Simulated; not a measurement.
Run report: In$_{2}$Au, geometry relaxation (part 1 of 2)

In$_{2}$Au (Fm-3m, 3 atoms in the cell), computed with DFT PBE, scalar-relativistic, plane waves, PAW, no spin polarisation.

The structure derives from an entry of the Crystallography Open Database.

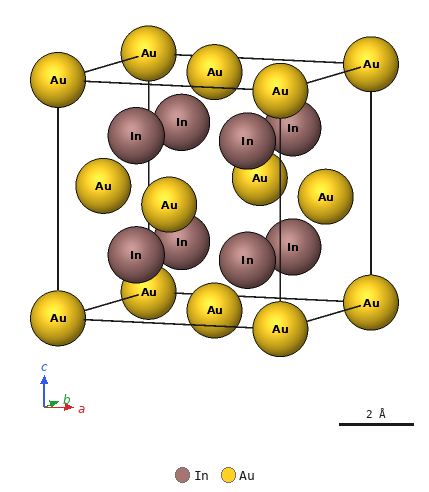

Figure 1. The starting structure (spheres-only view of the cell 4 times as large as that of the calculation, set on its symmetry axes, seen slightly off an axis). An atom can appear more than once, as a periodic image.

### Results in brief

- outcome: converged
- space group (tolerance 0.01 Å): Fm-3m (225)
- electrons treated: 45
- free energy: −24345.7501 eV
- Fermi energy: 11.549 eV
- gap on the k-point mesh: none (metallic)
- pressure: 0.02 GPa
- final volume: 75.01 Å³
- largest force (length of the vector) at the end: under 0.001 eV/Å
- final cell: a = 4.734 Å, b = 4.734 Å, c = 4.734 Å, α = 60.00°, β = 60.00°, γ = 60.00°
- hardware: 4 threads of Arm Neoverse V1, 24 GiB of memory available, shared host
- wall time: 12 s (CPU time 46 s)
- peak memory: 0.47 GiB

Spin–orbit coupling is left out, which matters for Au.

### Input file
```yaml
crystal:
  lattice:
    - [0.0, 3.2509992982, 3.2509992982]
    - [3.2509992982, 0.0, 3.2509992982]
    - [3.2509992982, 3.2509992982, 0.0]
  atoms:
    - { symbol: In, position: [0.25, 0.25, 0.25] }
    - { symbol: In, position: [0.75, 0.75, 0.75] }
    - { symbol: Au, position: [0.0, 0.0, 0.0] }
basis:
  ecutwfc: 420
kpoints:
  mp_grid: { grid: [12, 12, 12] }
hamiltonian:
  xc: pbe
scf:
  occupations: { method: gaussian, width: 0.1 }
output:
  forces: true
  stress: true
  eigenvalues: true
relax:
  adjacent_minimum: "off"
  f_tol: 0.005
  max_steps: 80
  cell: { stress_tol: 0.05 }
```

Command:
```bash
dft run input.yaml --threads 4 --pin off --max-ram 10240MiB --backend cpu --events-out ev --progress --plain --runs-dir out
```

### What the program printed
```
Engine: dft, aarch64-unknown-linux-gnu
Pseudopotentials: kind: paw
Pseudopotential: In, paw, valence charge 13, recommended cutoff 420 eV (normal), In.paw
Pseudopotential: Au, paw, valence charge 19, recommended cutoff 420 eV (normal), Au.paw
Functional definition: PBE
  parameter kappa = 0.804
  parameter beta = 0.06672455060314922
  exchange = pbe_x(kappa = kappa, mu = beta*pi^2/3)
  correlation = pbe_c(beta = beta)
Crystal: 3 atoms, lattice volume = 68.720 Å³
Basis set: ecut = 420 eV, 1363 PW (Γ), exchange–correlation on 64×64×64 points (8 copies of the dense FFT grid, shifted against one another)
Bands: 27, of which v1, the nominal top of the filled ones, is band 23 counted from 1 (22 counted from 0)
Symmetry: 48 space group operations
Space group: Fm-3m (ITA 225), of the structure as read, at distance tolerance 4.1e-5 Å
k-points: 72 of 1728
Non-local potential: In, projectors of the file, l = 0: 2, l = 1: 2, l = 2: 2, l = 3: 2
Non-local potential: Au, projectors of the file, l = 0: 3, l = 1: 2, l = 2: 2, l = 3: 1
PAW form: soft (Blöchl's): semilocal exchange-correlation on the pseudo side does not see the compensation charge
PAW one-centre angular grid: In, 590 points (default); XC on 64 Gauss nodes
PAW one-centre angular grid: Au, 590 points (default); XC on 64 Gauss nodes
Initial density: superposition of atomic densities (neutral atoms: chi_scale 0, normalization atom), corrected by the library's trained network
Initial wavefunctions: pseudopotential atomic-orbital guess
Functional: x = pbe(κ = 0.804, μ = 0.2195149727645171), c = pbe(β = 0.06672455060314922)
SCF iter   1: F=—  HF=-24345.645595 eV  |F-HF|=—  |Δ(HF+E_count)|=         —  Δρ=1.15e-3  dr2=9.60e-4  ethr=1.77e-3  ⟨swp⟩=6.0  Hψ=7907  notcnv=0
preconditioner: auto → LDOS  [metal: Δε(μ)=0.011 eV  Ē_g=13.947 eV  σ=0.100 eV  W_gap=0.06  n_scr=14 (ndim 8)  ℏωp=27.2 eV  f_vac=0.044  D(μ)=1.23/eV (n_scr^D=8)  β→1.0]
SCF iter   2: F=—  HF=-24345.646751 eV  |F-HF|=—  |Δ(HF+E_count)|=   1.16e-3  Δρ=6.15e-4  dr2=2.11e-4  ethr=2.13e-6  ⟨swp⟩=2.3  Hψ=3879  notcnv=0  defer=1
SCF iter   3: F=—  HF=-24345.646718 eV  |F-HF|=—  |Δ(HF+E_count)|=   3.30e-5  Δρ=2.85e-4  dr2=4.30e-5  ethr=4.70e-7  ⟨swp⟩=2.0  Hψ=3213  notcnv=0  defer=1
SCF iter   4: F=—  HF=-24345.646701 eV  |F-HF|=—  |Δ(HF+E_count)|=   1.75e-5  Δρ=1.01e-4  dr2=6.63e-6  ethr=9.57e-8  ⟨swp⟩=2.0  Hψ=2859  notcnv=0  defer=1
SCF iter   5: F=—  HF=-24345.646699 eV  |F-HF|=—  |Δ(HF+E_count)|=   1.80e-6  Δρ=2.49e-5  dr2=3.87e-7  ethr=1.47e-8  ⟨swp⟩=2.0  Hψ=3019  notcnv=0  defer=1
SCF iter   6: F=-24345.646699 eV  HF=-24345.646699 eV  |F-HF|=7.80e-9  |Δ(HF+E_count)|=   1.20e-7  Δρ=3.53e-6  dr2=9.01e-9  ethr=2.22e-10  ⟨swp⟩=6.3  Hψ=8761  notcnv=0
SCF 1 converged in 6 iterations: F = -24345.646699 eV  dr2 = 9.01e-9
  greatest PAW one-centre occupation: 1.000 electrons in one spin orbital (limit 2), on the Au atom at site 2 (counted from 0), in its partial waves of l = 0
relax step   1: F+E_penalty+E_count = -24345.64669901 eV  Δ(F+E_penalty+E_count) = +0.000e0 eV  max|allowed force component| = 3.084e-17 eV/Å  Δτ_max = 0.0000 Å  P = +5.740 GPa  Ω = 68.720 Å³  (6 SCF iters, dr2 threshold 1.00e-7 eV, accepted)
Crystal: 3 atoms, lattice volume = 78.680 Å³
Basis set: ecut = 420 eV, 1471 PW (Γ), exchange–correlation on 64×64×64 points (8 copies of the dense FFT grid, shifted against one another)
Initial density: handed on by an earlier stage of this run
Initial wavefunctions: those handed on with the density
iter 1 solved again at ethr=7.95e-4 eV; its pass at ethr=3.10e-3 eV (dr2=3.58e-1 eV) is discarded
SCF iter   1: F=—  HF=-24345.807664 eV  |F-HF|=—  |Δ(HF+E_count)|=         —  Δρ=1.61e-2  dr2=3.61e-1  ethr=7.95e-4  ⟨swp⟩=1.0  Hψ=11364  notcnv=0
preconditioner: auto → Kerker (q_TF=auto, 2.486 Å⁻¹)  [metal: Δε(μ)=0.067 eV  Ē_g=13.289 eV  σ=0.100 eV  W_gap=0.34  n_scr=14 (ndim 8)  ℏωp=25.5 eV  f_vac=0.059  D(μ)=0.78/eV (n_scr^D=0)]
SCF iter   2: F=—  HF=-24345.731295 eV  |F-HF|=—  |Δ(HF+E_count)|=   7.64e-2  Δρ=6.44e-3  dr2=4.88e-2  ethr=7.95e-4  ⟨swp⟩=2.0  Hψ=2694  notcnv=0
SCF iter   3: F=—  HF=-24345.720969 eV  |F-HF|=—  |Δ(HF+E_count)|=   1.03e-2  Δρ=2.50e-3  dr2=4.64e-3  ethr=1.08e-4  ⟨swp⟩=1.1  Hψ=2527  notcnv=0  defer=1
SCF iter   4: F=—  HF=-24345.720666 eV  |F-HF|=—  |Δ(HF+E_count)|=   3.03e-4  Δρ=4.34e-4  dr2=1.05e-4  ethr=1.03e-5  ⟨swp⟩=2.0  Hψ=3521  notcnv=0  defer=1
SCF iter   5: F=—  HF=-24345.720704 eV  |F-HF|=—  |Δ(HF+E_count)|=   3.81e-5  Δρ=1.44e-4  dr2=2.34e-5  ethr=2.33e-7  ⟨swp⟩=2.0  Hψ=3450  notcnv=0  defer=1
SCF iter   6: F=—  HF=-24345.720706 eV  |F-HF|=—  |Δ(HF+E_count)|=   1.38e-6  Δρ=2.29e-5  dr2=3.62e-7  ethr=5.19e-8  ⟨swp⟩=2.0  Hψ=2498  notcnv=0  defer=1
SCF iter   7: F=-24345.720707 eV  HF=-24345.720707 eV  |F-HF|=6.96e-8  |Δ(HF+E_count)|=   7.68e-7  Δρ=6.89e-6  dr2=3.44e-8  ethr=6.67e-10  ⟨swp⟩=6.8  Hψ=7831  notcnv=0
SCF 2 converged in 7 iterations: F = -24345.720707 eV  dr2 = 3.44e-8
relax step   2: F+E_penalty+E_count = -24345.72070666 eV  Δ(F+E_penalty+E_count) = -7.401e-2 eV  max|allowed force component| = 1.264e-16 eV/Å  Δτ_max = 0.0000 Å  P = -2.214 GPa  Ω = 78.680 Å³  energy of the carried Pulay correction = -3.558e-3 eV  (7 SCF iters, dr2 threshold 3.00e-7 eV, accepted)
Crystal: 3 atoms, lattice volume = 75.629 Å³
Basis set: ecut = 420 eV, 1459 PW (Γ), exchange–correlation on 64×64×64 points (8 copies of the dense FFT grid, shifted against one another)
iter 1 solved again at ethr=6.42e-5 eV; its pass at ethr=3.10e-3 eV (dr2=2.89e-2 eV) is discarded
SCF iter   1: F=—  HF=-24345.754192 eV  |F-HF|=—  |Δ(HF+E_count)|=         —  Δρ=4.69e-3  dr2=2.94e-2  ethr=6.42e-5  ⟨swp⟩=1.0  Hψ=10160  notcnv=0
preconditioner: auto → Kerker (q_TF=auto, 2.502 Å⁻¹)  [metal: Δε(μ)=0.074 eV  Ē_g=13.402 eV  σ=0.100 eV  W_gap=0.38  n_scr=14 (ndim 8)  ℏωp=26.0 eV  f_vac=0.051  D(μ)=0.99/eV (n_scr^D=0)]
SCF iter   2: F=—  HF=-24345.748008 eV  |F-HF|=—  |Δ(HF+E_count)|=   6.18e-3  Δρ=1.72e-3  dr2=3.34e-3  ethr=6.42e-5  ⟨swp⟩=2.0  Hψ=2219  notcnv=0
SCF iter   3: F=—  HF=-24345.747327 eV  |F-HF|=—  |Δ(HF+E_count)|=   6.82e-4  Δρ=7.19e-4  dr2=3.48e-4  ethr=7.43e-6  ⟨swp⟩=2.0  Hψ=2325  notcnv=0
SCF iter   4: F=—  HF=-24345.747288 eV  |F-HF|=—  |Δ(HF+E_count)|=   3.88e-5  Δρ=9.66e-5  dr2=5.52e-6  ethr=7.73e-7  ⟨swp⟩=2.0  Hψ=3555  notcnv=0
SCF iter   5: F=—  HF=-24345.747284 eV  |F-HF|=—  |Δ(HF+E_count)|=   3.74e-6  Δρ=2.11e-5  dr2=4.18e-7  ethr=1.23e-8  ⟨swp⟩=2.0  Hψ=2512  notcnv=0
SCF iter   6: F=-24345.747285 eV  HF=-24345.747285 eV  |F-HF|=6.65e-8  |Δ(HF+E_count)|=   4.78e-7  Δρ=4.79e-6  dr2=2.26e-8  ethr=6.67e-10  ⟨swp⟩=5.8  Hψ=7510  notcnv=0
SCF 3 converged in 6 iterations: F = -24345.747285 eV  dr2 = 2.26e-8
relax step   3: F+E_penalty+E_count = -24345.74728475 eV  Δ(F+E_penalty+E_count) = -2.658e-2 eV  max|allowed force component| = 4.857e-17 eV/Å  Δτ_max = 0.0000 Å  P = -0.387 GPa  Ω = 75.629 Å³  energy of the carried Pulay correction = -2.520e-3 eV  (6 SCF iters, dr2 threshold 3.00e-7 eV, accepted)
Crystal: 3 atoms, lattice volume = 75.013 Å³
iter 1 solved again at ethr=1.95e-6 eV; its pass at ethr=3.10e-3 eV (dr2=8.75e-4 eV) is discarded
SCF iter   1: F=—  HF=-24345.748469 eV  |F-HF|=—  |Δ(HF+E_count)|=         —  Δρ=9.87e-4  dr2=1.27e-3  ethr=1.95e-6  ⟨swp⟩=2.0  Hψ=9389  notcnv=0
preconditioner: auto → Kerker (q_TF=auto, 2.506 Å⁻¹)  [metal: Δε(μ)=0.083 eV  Ē_g=13.455 eV  σ=0.100 eV  W_gap=0.42  n_scr=14 (ndim 8)  ℏωp=26.1 eV  f_vac=0.051  D(μ)=1.01/eV (n_scr^D=0)]
SCF iter   2: F=—  HF=-24345.748206 eV  |F-HF|=—  |Δ(HF+E_count)|=   2.64e-4  Δρ=3.64e-4  dr2=1.43e-4  ethr=1.95e-6  ⟨swp⟩=2.0  Hψ=2375  notcnv=0
SCF iter   3: F=—  HF=-24345.748174 eV  |F-HF|=—  |Δ(HF+E_count)|=   3.19e-5  Δρ=1.50e-4  dr2=1.63e-5  ethr=3.17e-7  ⟨swp⟩=2.1  Hψ=2244  notcnv=0
SCF iter   4: F=—  HF=-24345.748172 eV  |F-HF|=—  |Δ(HF+E_count)|=   1.54e-6  Δρ=2.62e-5  dr2=3.70e-7  ethr=3.62e-8  ⟨swp⟩=2.0  Hψ=3555  notcnv=0
SCF iter   5: F=-24345.748172 eV  HF=-24345.748172 eV  |F-HF|=1.06e-8  |Δ(HF+E_count)|=   1.73e-7  Δρ=8.06e-6  dr2=6.56e-8  ethr=6.67e-10  ⟨swp⟩=5.1  Hψ=7411  notcnv=0
SCF 4 converged in 5 iterations: F = -24345.748172 eV  dr2 = 6.56e-8
relax step   4: F+E_penalty+E_count = -24345.74817220 eV  Δ(F+E_penalty+E_count) = -8.874e-4 eV  max|allowed force component| = 4.626e-17 eV/Å  Δτ_max = 0.0000 Å  P = +0.042 GPa  Ω = 75.013 Å³  energy of the carried Pulay correction = -2.305e-3 eV  (5 SCF iters, dr2 threshold 3.00e-7 eV, accepted)
Initial wavefunctions: pseudopotential atomic-orbital guess (no wavefunctions were taken with the density)
iter 1 solved again at ethr=3.34e-8 eV; its pass at ethr=3.10e-3 eV (dr2=1.50e-5 eV) is discarded
SCF iter   1: F=—  HF=-24345.749210 eV  |F-HF|=—  |Δ(HF+E_count)|=         —  Δρ=3.04e-4  dr2=5.08e-6  ethr=3.34e-8  ⟨swp⟩=3.6  Hψ=13503  notcnv=0
preconditioner: auto → Kerker (q_TF=auto, 2.506 Å⁻¹)  [metal: Δε(μ)=0.079 eV  Ē_g=13.458 eV  σ=0.100 eV  W_gap=0.41  n_scr=14 (ndim 8)  ℏωp=26.1 eV  f_vac=0.053  D(μ)=1.00/eV (n_scr^D=0)]
SCF iter   2: F=—  HF=-24345.749846 eV  |F-HF|=—  |Δ(HF+E_count)|=   6.35e-4  Δρ=1.52e-4  dr2=1.10e-6  ethr=1.13e-8  ⟨swp⟩=2.0  Hψ=3204  notcnv=0
SCF iter   3: F=—  HF=-24345.750065 eV  |F-HF|=—  |Δ(HF+E_count)|=   2.19e-4  Δρ=2.48e-5  dr2=7.36e-8  ethr=2.44e-9  ⟨swp⟩=2.0  Hψ=3552  notcnv=0
SCF iter   4: F=—  HF=-24345.750070 eV  |F-HF|=—  |Δ(HF+E_count)|=   4.81e-6  Δρ=1.66e-6  dr2=1.54e-9  ethr=1.64e-10  ⟨swp⟩=2.2  Hψ=3248  notcnv=0
SCF iter   5: F=—  HF=-24345.750070 eV  |F-HF|=—  |Δ(HF+E_count)|=   8.93e-9  Δρ=6.69e-7  dr2=3.98e-10  ethr=3.42e-12  ⟨swp⟩=2.8  Hψ=3492  notcnv=0
SCF iter   6: F=—  HF=-24345.750070 eV  |F-HF|=—  |Δ(HF+E_count)|=   2.34e-9  Δρ=2.65e-7  dr2=1.20e-10  ethr=1.00e-12  ⟨swp⟩=2.0  Hψ=2544  notcnv=0
SCF iter   7: F=-24345.750070 eV  HF=-24345.750070 eV  |F-HF|=7.28e-12  |Δ(HF+E_count)|=  1.13e-10  Δρ=1.39e-7  dr2=1.77e-11  ethr=1.00e-12  ⟨swp⟩=4.7  Hψ=9242  notcnv=0
SCF 5 converged in 7 iterations: F = -24345.750070 eV  dr2 = 1.77e-11
relax step   5: F+E_penalty+E_count = -24345.75006982 eV  Δ(F+E_penalty+E_count) = -1.898e-3 eV  max|allowed force component| = 1.049e-16 eV/Å  Δτ_max = 0.0000 Å  P = +0.020 GPa  Ω = 75.013 Å³  stress off target by 1.95e-2 GPa  SCF on the basis re-selected at this cell (its energy is not comparable with the rows above)  (7 SCF iters)
```
